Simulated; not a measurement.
# Atoms in Cs₂P₃

Cs₂P₃ in the orthorhombic space group Fmmm, with a = 9.346 Å, b = 9.873 Å and c = 14.979 Å. Cell and atoms were relaxed with PBEsol.

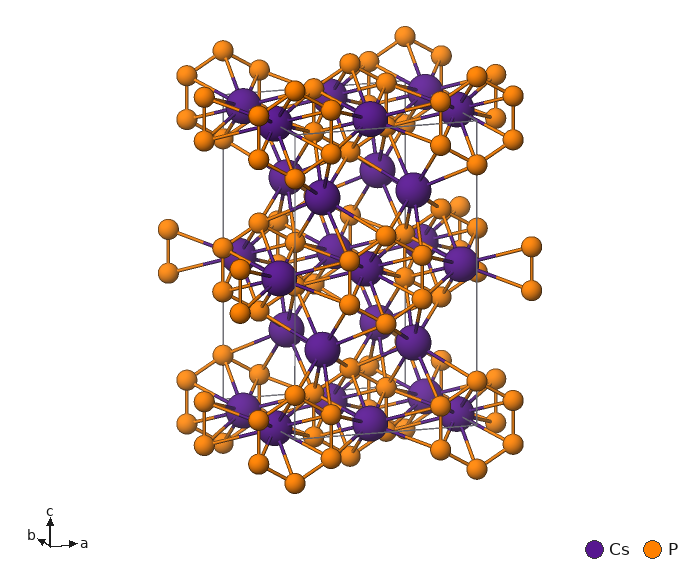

Thin lines mark the conventional cell. Atoms beyond the cell are drawn where they complete the neighbours of those inside.

Of the 16 Cs atoms in the cell, 8 have eight P neighbours, 3.67–3.75 Å away. The other 8 have ten P neighbours, six at 3.52–3.53 Å and four at 3.70 Å. Each P is bound to six Cs and two P. The bonds link all atoms into one three-dimensional net.

The conventional cell holds 8 formula units in 1382.2 Å³, which makes a density of 3.45 g/cm³. Whether Cs₂P₃ takes this structure at room conditions isn't tested here.

Cost of the run (cell relaxation, PBEsol, Cs2P3, 10 atoms, k-mesh 4×4×4, cutoff 420 eV): 2.3 min of wall time on 1 thread of Arm Neoverse V1, shared host.
